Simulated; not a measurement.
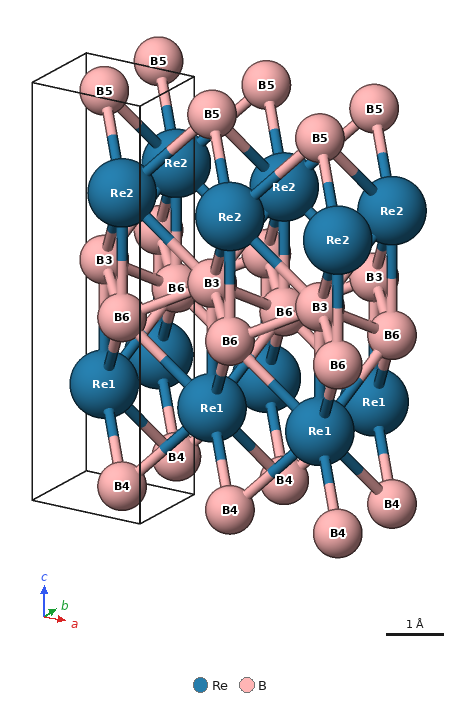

*The structure (ball-and-stick view of the cell of the calculation, repeated 3 × 2 × 1, seen slightly off an axis; atoms are numbered from 1 in the order of the input). An atom can appear more than once, as a periodic image.*

Near neighbours in the periodic cell (some may lie outside the picture): Re has 8 B at 2.23 to 2.26 Å; B has 3 B at 1.82 Å and 4 Re at 2.23 to 2.26 Å.

# Single-point calculation of ReB$_{2}$

- system: ReB$_{2}$ (6 atoms in the cell)
- method: DFT PBE, scalar-relativistic, plane waves, PAW, no spin polarisation

The structure derives from an entry of the Crystallography Open Database. Figures and captions count atoms from 1; the log counts them from 0 in places.

### Input
```yaml
crystal:
  lattice:
    - [2.8999991094, 0.0, 0.0]
    - [-1.4499995547, 2.5114728998, 0.0]
    - [0.0, 0.0, 7.4780018024]
  atoms:
    - { symbol: Re, position: [0.3333333333, 0.6666666667, 0.25] }
    - { symbol: Re, position: [0.6666666667, 0.3333333333, 0.75] }
    - { symbol: B, position: [0.3333333333, 0.6666666667, 0.548] }
    - { symbol: B, position: [0.6666666667, 0.3333333333, 0.048] }
    - { symbol: B, position: [0.3333333333, 0.6666666667, 0.952] }
    - { symbol: B, position: [0.6666666667, 0.3333333333, 0.452] }
basis:
  ecutwfc: 420
kpoints:
  mp_grid: { grid: [9, 9, 4] }
hamiltonian:
  xc: pbe
scf:
  occupations: { method: gaussian, width: 0.1 }
output:
  forces: true
  stress: true
  eigenvalues: true
```

Launched with:
```bash
dft run input.yaml --threads 4 --pin off --max-ram 10240MiB --backend cpu --events-out ev --progress --plain --runs-dir out
```

### The program's output
```
Engine: dft, aarch64-unknown-linux-gnu
Pseudopotentials: kind: paw
Pseudopotential: Re, paw, valence charge 15, recommended cutoff 420 eV (normal), Re.paw
Pseudopotential: B, paw, valence charge 3, recommended cutoff 420 eV (normal), B.paw
Functional definition: PBE
  parameter kappa = 0.804
  parameter beta = 0.06672455060314922
  exchange = pbe_x(kappa = kappa, mu = beta*pi^2/3)
  correlation = pbe_c(beta = beta)
Crystal: 6 atoms, lattice volume = 54.464 Å³
Basis set: ecut = 420 eV, 1057 PW (Γ), exchange–correlation on 40×40×100 points (8 copies of the dense FFT grid, shifted against one another)
Bands: 27, of which v1, the nominal top of the filled ones, is band 21 counted from 1 (20 counted from 0)
Symmetry: 24 space group operations
Space group: P63/mmc (ITA 194), of the structure as read, at distance tolerance 3.8e-5 Å
k-points: 36 of 324
Non-local potential: Re, projectors of the file, l = 0: 3, l = 1: 2, l = 2: 2, l = 3: 1
Non-local potential: B, projectors of the file, l = 0: 2, l = 1: 2, l = 2: 1
PAW form: soft (Blöchl's): semilocal exchange-correlation on the pseudo side does not see the compensation charge
PAW one-centre angular grid: Re, 590 points (default); XC on 64 Gauss nodes
PAW one-centre angular grid: B, 110 points (default); XC on 64 Gauss nodes
Initial density: superposition of atomic densities (neutral atoms: chi_scale 0, normalization atom), corrected by the library's trained network
Initial wavefunctions: pseudopotential atomic-orbital guess
Functional: x = pbe(κ = 0.804, μ = 0.2195149727645171), c = pbe(β = 0.06672455060314922)
SCF iter   1: F=—  HF=-22362.394126 eV  |F-HF|=—  |Δ(HF+E_count)|=         —  Δρ=8.66e-3  dr2=3.12e-2  ethr=1.77e-3  ⟨swp⟩=5.7  Hψ=4205  notcnv=0  defer=1
preconditioner: auto → Kerker (q_TF=auto, 2.613 Å⁻¹)  [metal: Δε(μ)=0.068 eV  Ē_g=8.810 eV  σ=0.100 eV  W_gap=0.33  n_scr=12 (ndim 8)  ℏωp=25.7 eV  f_vac=0.000  D(μ)=1.14/eV (n_scr^D=4)]
SCF iter   2: F=—  HF=-22362.392046 eV  |F-HF|=—  |Δ(HF+E_count)|=   2.08e-3  Δρ=4.88e-3  dr2=1.14e-2  ethr=7.44e-5  ⟨swp⟩=1.0  Hψ=1260  notcnv=0  defer=1
SCF iter   3: F=—  HF=-22362.390917 eV  |F-HF|=—  |Δ(HF+E_count)|=   1.13e-3  Δρ=5.79e-4  dr2=2.03e-4  ethr=2.71e-5  ⟨swp⟩=2.4  Hψ=1424  notcnv=0  defer=1
SCF iter   4: F=—  HF=-22362.390878 eV  |F-HF|=—  |Δ(HF+E_count)|=   3.88e-5  Δρ=1.09e-4  dr2=7.64e-6  ethr=4.83e-7  ⟨swp⟩=2.2  Hψ=1448  notcnv=0  defer=1
SCF iter   5: F=—  HF=-22362.390859 eV  |F-HF|=—  |Δ(HF+E_count)|=   1.95e-5  Δρ=3.34e-5  dr2=5.21e-7  ethr=1.82e-8  ⟨swp⟩=2.3  Hψ=1398  notcnv=0  defer=1
SCF iter   6: F=-22362.390859 eV  HF=-22362.390859 eV  |F-HF|=2.55e-10  |Δ(HF+E_count)|=   1.10e-7  Δρ=5.50e-6  dr2=1.44e-8  ethr=2.38e-10  ⟨swp⟩=8.3  Hψ=4014  notcnv=0
SCF 1 converged in 6 iterations: F = -22362.390859 eV  dr2 = 1.44e-8
  greatest PAW one-centre occupation: 1.000 electrons in one spin orbital (limit 2), on the Re atom at site 1 (counted from 0), in its partial waves of l = 0
```

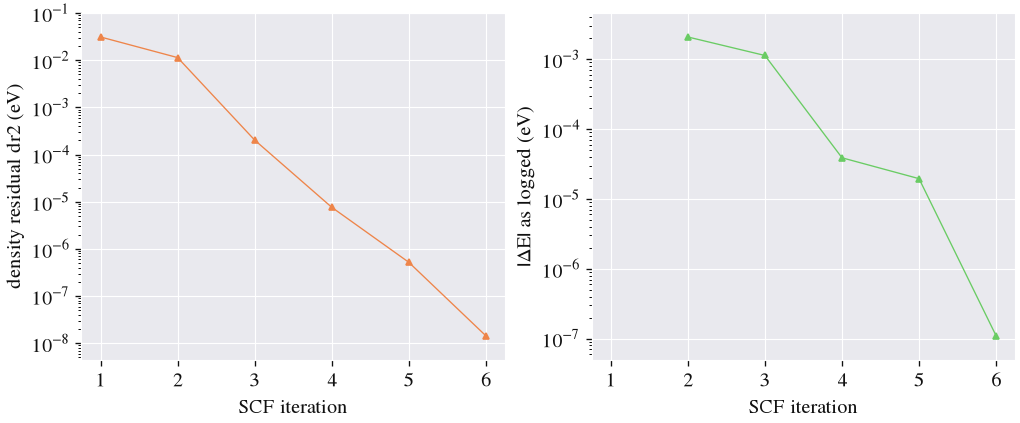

*Convergence of the self-consistent field: density residual dr2 and size of the energy change against the SCF iteration.*

The residual falls at every step.

```
SCF converged after 6 iterations
Free energy (F): -22362.390859 eV
Harris-Foulkes:  -22362.390859 eV  (|F-HF|=2.55e-10)
Internal energy: -22362.383702 eV  (E = F + TS)
E sigma→0 (E₀):  -22362.387281 eV
Entropy (-TS):   -0.007157 eV (-1.193 meV/atom)
Fermi energy:    18.411743 eV
--- Per-component energies (eV) ---
  E_band       = -188.644807
  E_kinetic    = 1284.932742
  E_local      = -2107.874732  (includes V_loc(G=0)·N_el)
  E_nonlocal   = 139.429914
  E_hartree    = 778.623358
  E_xc         = -940.380082
  E_vxc        = -765.904448  (∫ρ·V_xc dr)
  E_paw        = -17631.708454  (= ΣΔE_a)
  E_vpaw       = -296.472723  (= ΣTr[D̂ρ^β])
  E_aug_tail   = -0.000154  (compensation charges beyond the density's cutoff)
  E_ewald      = -3885.406294
  E_smearing   = -0.007157  (= −TS)
  E_closure    = -0.000000  (closes the sum)
  Σ components = -22362.390859   (vs F -22362.390859, Δ=0.00e0)
--- Forces (eV/Å), atoms counted from 1 ---
  atom   1  Re    -0.00000000     0.00000000     0.00000000
  atom   2  Re     0.00000000    -0.00000000     0.00000000
  atom   3  B      0.00000000    -0.00000000    -0.11520188
  atom   4  B     -0.00000000     0.00000000    -0.11520188
  atom   5  B      0.00000000    -0.00000000     0.11520188
  atom   6  B      0.00000000     0.00000000     0.11520188
  max |Σ_I F_I| component: 2.78e-17 eV/Å
--- Stress (GPa, compression-positive) ---
        2.738538      -0.000000       0.000000
       -0.000000       2.738538       0.000000
        0.000000       0.000000       3.997889
  P = ⅓ Tr σ = 3.1583 GPa (31.583 kbar)
--- Band table (eV; the first three rows and the last of 36) ---
  k-point 0: bands = ["-61.7274", "-61.7272", "-23.8039", "-23.7784", "-23.3643", "-23.3643", "-23.3627", "-23.3627", "4.2384", "6.4792", "8.4522", "11.4648", "14.8168", "14.9368", "15.7487", "15.7487", "16.0691", "16.0691", "16.2929", "16.2929", "18.6136", "18.6136", "20.7907", "20.7907", "22.2387", "23.4619", "23.4619"]
  k-point 1: bands = ["-61.7273", "-61.7272", "-23.8001", "-23.7822", "-23.3641", "-23.3641", "-23.3629", "-23.3629", "4.4418", "5.8779", "9.1766", "11.1666", "14.8053", "14.8804", "15.7375", "15.7375", "15.8621", "15.8621", "16.7107", "16.7107", "18.1797", "18.1797", "21.2646", "21.2646", "22.4243", "23.0667", "23.0667"]
  k-point 2: bands = ["-61.7273", "-61.7273", "-23.7912", "-23.7912", "-23.3635", "-23.3635", "-23.3635", "-23.3635", "5.0257", "5.0257", "10.3189", "10.3189", "14.8101", "14.8101", "15.7471", "15.7471", "15.7471", "15.7471", "17.4067", "17.4067", "17.4067", "17.4067", "22.1835", "22.1835", "22.1835", "22.1835", "22.9465"]
  k-point 35: bands = ["-61.6828", "-61.6828", "-23.7825", "-23.7825", "-23.7593", "-23.7593", "-23.6864", "-23.6864", "9.4019", "9.4019", "10.8848", "10.8848", "11.3241", "11.3241", "13.6845", "13.6845", "14.3461", "14.3461", "15.7555", "15.7555", "19.1879", "19.1879", "20.8046", "20.8046", "23.4157", "23.4157", "25.7344"]
```

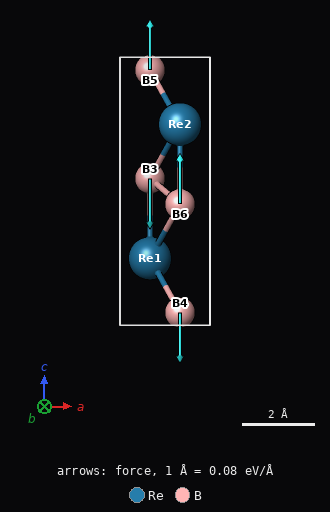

*Forces on the atoms as teal arrows (ball-and-stick view of the cell of the calculation, along the b axis; atoms are numbered from 1 in the order of the input).*

The largest act on all 4 B atoms (0.12 eV/Å). The geometry is not a stationary point of this energy.

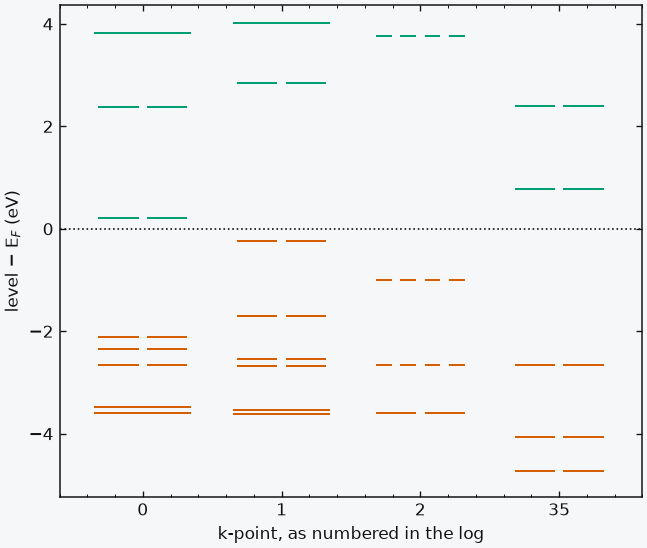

*Kohn–Sham levels near the Fermi level (dotted) at the few k-points that the log prints; levels within 0.02 eV of each other stand side by side.*

The system is metallic on the full mesh.

### Results in brief

```csv
quantity,value
outcome,converged
space group (tolerance 0.01 Å),P6₃/mmc (194)
electrons treated,42
free energy,−22362.3909 eV
Fermi energy,18.412 eV
gap on the k-point mesh,none (metallic)
pressure,3.16 GPa
largest force (length of the vector),0.115 eV/Å
hardware,"4 threads of Arm Neoverse V2, 24 GiB of memory available, shared host"
wall time,0.76 s (CPU time 2.5 s)
peak memory,0.36 GiB
```

### Remarks

Spin–orbit coupling is left out, which matters for Re.
